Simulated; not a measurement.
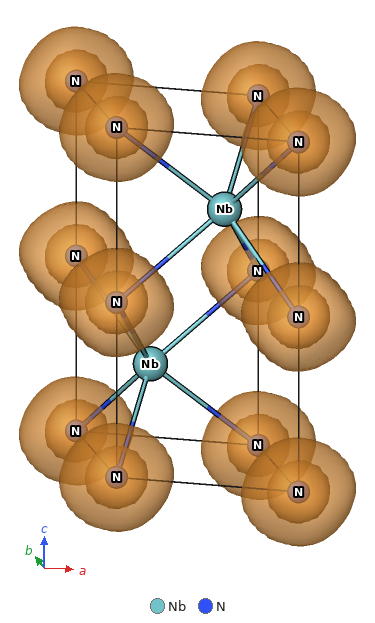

The picture shows: NbN. Isosurface of the ELF at 0.7 (orange), seen at an oblique angle. Core shells and regions of very low density are left out. Sticks mark near contacts.

Space group P6₃/mmc; a point of a scan over the structure, not its minimum; computed pressure about 58 GPa in this cell; PAW files of the earlier set (soft_1).

Method: DFT PBEsol, scalar-relativistic, plane waves, PAW.

In a PAW calculation such maps are meaningful between the atoms, not at the nuclei.

Input file:

```
crystal:
  lattice:
    - [2.8201, 0.0, 0.0]
    - [-1.41005, 2.4422782412, 0.0]
    - [0.0, 0.0, 5.3253]
  atoms:
    - { symbol: Nb, position: [0.3333333333, 0.6666666667, 0.25] }
    - { symbol: Nb, position: [0.6666666667, 0.3333333333, 0.75] }
    - { symbol: "N", position: [0.0, 0.0, 0.0] }
    - { symbol: "N", position: [0.0, 0.0, 0.5] }
basis:
  ecutwfc: 520.0
kpoints:
  mp_grid: { grid: [15, 15, 8] }
hamiltonian:
  xc: pbesol
  pseudopotentials: { kind: paw, paw: { folder: soft_1 } }
scf:
  occupations: { method: gaussian, width: 0.15 }
output:
  forces: true
  stress: true
  eigenvalues: true
  write_density: true
  write_potential: true
  elf: true
  volumetric_format: npy
```

Command:

```sh
dft run input.yaml --threads 2 --pin off --max-ram 4096MiB --backend cpu --events-out ev --progress --plain --runs-dir out
```

Below, planes, directions and counts refer to the conventional cell (a = 2.82 Å, b = 2.82 Å, c = 5.33 Å, α = 90.00°, β = 90.00°, γ = 120.00°).

Question: Describe the localisation domains.

Answer: The ELF exceeds this value in two regions wrapped around N (the valence shell of each), counted in one cell of 4 atoms. Regions shared between cells count once.

Values along the shortest contacts:
Nb–N (2.10 Å): the ELF peaks at about 0.80 in the valence shell of N, 0.6 Å from its nucleus, and drops to about 0.20 between the two atoms (no shared electron pair shows on this line). Nb–Nb (2.82 Å): the ELF is about 0.25 at the midpoint; no shared electron pair shows on this line.

The PBEsol single point behind this (4 atoms in its input) took 8.8 s (wall time) on 2 threads of Arm Neoverse N1, with a peak memory of 0.4 GiB. The host was shared, so the time is rough. The program was a development build.
